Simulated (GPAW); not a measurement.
# BaO: electron bands

BaO in the cubic space group Fm3̄m; a = 5.500 Å. These bands were computed with PBE in GPAW (a plane-wave cutoff of 600 eV). Dots are the computed points. Zero is the top of the valence band.

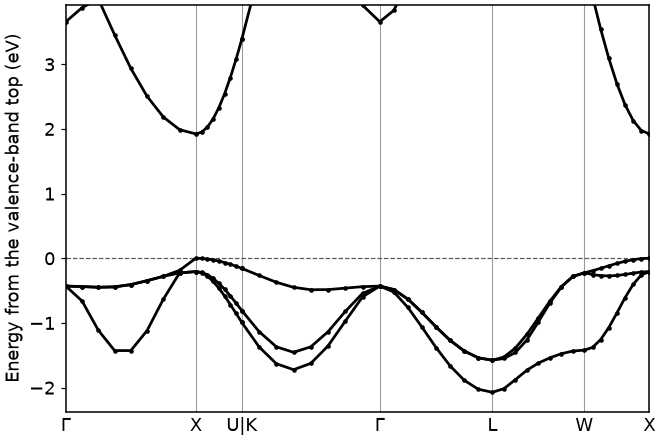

Both band edges lie at X on this path. The gap is 1.92 eV and direct on this path, to within 0.01 eV. The top valence bands (3 of them) reach down to −2.1 eV. PBE as a rule gives too small a gap, so the measured one is probably larger. The run leaves out spin–orbit coupling, which splits some of these bands by up to a few tenths of an eV.

Wall times in the study that this comes from, which may hold more runs than are used here (GPAW, PBE, BaO, 2 atoms, cutoff 600 eV), all on 4 MPI ranks of Intel Xeon Platinum 8375C at 2.90GHz (Ice Lake), shared host:

| run | k-mesh | wall time |
| --- | --- | --- |
| SCF | 8×8×8 | 8.3 s |
| bands | – | 7.6 s |

Each time is that of one step. Some steps read the files of earlier runs, which need not all be listed here.
